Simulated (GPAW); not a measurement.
System: Au, space group Fm-3m (No. 225).

Structure:
```
Au
1.0
     0.00000    2.03500    2.03500
     2.03500    0.00000    2.03500
     2.03500    2.03500    0.00000
Au
1
Direct
  0.00000 0.00000 0.00000
```

How it was computed, with GPAW 26.7.0: PAW DFT in plane waves, on a grid or in atomic orbitals, no spin polarisation; energies at scaled volumes of the given cell, shape and fractions fixed, counted from the fit's minimum, third-order Birch-Murnaghan fit. Level: r2SCAN with D3(BJ).

| setting | value |
| --- | --- |
| k mesh | 11×11×11 |
| occupations | Fermi–Dirac |
| smearing width | 0.05 eV |
| potentials | GPAW PAW data sets (gpaw data 1.2.1) |
| wave cutoff | 600 eV |
| program settings | basis pw |

What does the calculation give for the energy against volume? The volume takes the values 15.84, 16.18, 16.52, 16.85, 17.19, 17.53, 17.87 Å³/atom.

A third-order Birch–Murnaghan fit gives V0 = 17.50 Å³/atom, B0 = 165 GPa and B′ = 6.2. The energy is 103 meV/atom at volume 15.84 Å³/atom and 4 meV/atom at 17.87 Å³/atom; the lowest computed point is at volume 17.53 Å³/atom (0 meV/atom), and no other minimum shows.

```json
{"volume (Å³/atom)": "15.84", "energy (meV/atom)": "103"}
{"volume (Å³/atom)": "16.18", "energy (meV/atom)": "62"}
{"volume (Å³/atom)": "16.52", "energy (meV/atom)": "33"}
{"volume (Å³/atom)": "16.85", "energy (meV/atom)": "14"}
{"volume (Å³/atom)": "17.19", "energy (meV/atom)": "3"}
{"volume (Å³/atom)": "17.53", "energy (meV/atom)": "0"}
{"volume (Å³/atom)": "17.87", "energy (meV/atom)": "4"}
```

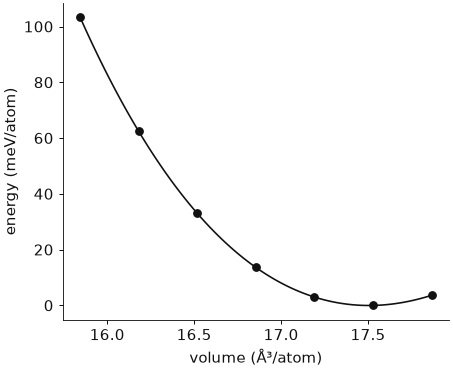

Note: the fit and the printed pressures don't fully agree, or the minimum lies near the end of the range; spin-orbit coupling left out, heavy elements.

Timing: the r2SCAN+D3(BJ) equation of state behind this took 5.2 min of wall time on one thread of Arm Neoverse V1. The host was shared with other jobs.
